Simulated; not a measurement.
# Single-point calculation, with input and output: C₂H₁₀AsB

- system: C₂H₁₀AsB
- method: RKS PBE0-D4/def2-SVP

The geometry is the product side of a reaction. The reaction was set up to form B1–As7 and C2–H6 and to break B1–C2 and H6–As7 (atoms counted from 1 in the order of the input); sticks are drawn by distance alone. The geometry comes from this level: PBE0-D4/def2-TZVP.

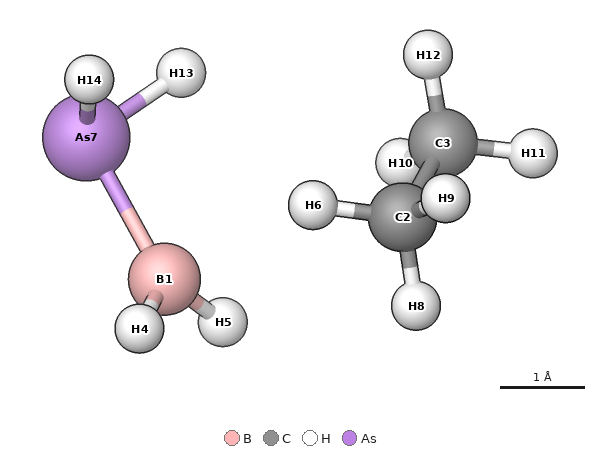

*The input geometry (ball-and-stick view, seen at a tilt; atoms are numbered from 1 in the order of the input).*

Bond lengths as drawn: As–B 1.99 Å, As–H 1.51 Å, B–H 1.19 Å, C–C 1.52 Å and C–H 1.09 to 1.10 Å.

**Input**
```yaml
crystal:
  periodic: [false, false, false]
  atoms:
    - {symbol: B, position_ang: [-0.659705, 1.836751, -0.455377]}
    - {symbol: C, position_ang: [0.554199, -0.488383, 1.270737]}
    - {symbol: C, position_ang: [-0.082767, -1.675628, 0.574044]}
    - {symbol: H, position_ang: [-0.022485, 2.672247, 0.109708]}
    - {symbol: H, position_ang: [-1.647158, 1.390668, 0.043446]}
    - {symbol: H, position_ang: [0.825838, 0.295891, 0.552942]}
    - {symbol: As, position_ang: [-0.272215, 1.437358, -2.361207]}
    - {symbol: H, position_ang: [-0.116452, -0.045396, 2.010065]}
    - {symbol: H, position_ang: [1.476784, -0.768788, 1.785091]}
    - {symbol: H, position_ang: [-1.008003, -1.390363, 0.067904]}
    - {symbol: H, position_ang: [-0.327345, -2.467994, 1.285552]}
    - {symbol: H, position_ang: [0.585537, -2.102327, -0.177848]}
    - {symbol: H, position_ang: [-0.544158, -0.050558, -2.384894]}
    - {symbol: H, position_ang: [1.237830, 1.356622, -2.320161]}
basis:
  gaussian: {orbitals: def2-SVP}
hamiltonian: {xc: pbe0, dispersion: d4}
```

Hardware: 8 threads of Arm Neoverse V2, 23 GiB of memory available, shared host.

Launch command:
```bash
dft run in.yaml --threads 8 --pin off --events-out ev --progress --plain --max-ram 19148MiB
```

**Log**
```
Functional definition: PBE0
  name "PBE0"
  cite "Adamo & Barone, J. Chem. Phys. 110, 6158 (1999) doi:10.1063/1.478522"
  cite "Perdew, Burke & Ernzerhof, Phys. Rev. Lett. 77, 3865 (1996) doi:10.1103/PhysRevLett.77.3865"
  parent pbe
  parameter a = 0.25
  parameter kappa = 0.804
  parameter beta = 0.06672455060314922
  exchange = (1 - a)*pbe_x(kappa = kappa, mu = beta*pi^2/3) + a*exact_x
  correlation = pbe_c(beta = beta)
1463 factors; their error is unknown
mean field evaluation 1: about -63726.9139 eV, gradient 4.8e1 eV
mean field evaluation 2: about -63725.2836 eV, gradient 5.3e1 eV
mean field evaluation 4: about -63732.9187 eV, gradient 1.0e0 eV
mean field evaluation 8: about -63733.0481 eV, gradient 2.0e-1 eV
mean field evaluation 16: about -63733.0482 eV, gradient 5.2e-5 eV
mean field -63733.04821651 eV, -2342.1463221452 hartree, gradient 5.2e-5 eV, S^2 0.000000; 0 other end points of the search recorded, 0 dependent functions left out
reference -63733.04824513 eV, -2342.1463231968 hartree; 30, 30 occupied and 94, 94 virtual orbitals, 1463 factors
Total energy: -63733.25169796 eV, -2342.1537999505 hartree
```

**Key numbers**

```json
{"quantity": "outcome", "value": "converged"}
{"quantity": "total energy", "value": "−63733.2517 eV"}
{"quantity": "mean-field energy", "value": "−63733.0482 eV"}
{"quantity": "dispersion energy", "value": "−0.2035 eV"}
{"quantity": "SCF solution under orbital rotations", "value": "stable"}
{"quantity": "wall time", "value": "0.8 s (CPU time 5.2 s)"}
{"quantity": "peak memory", "value": "0.61 GiB"}
```
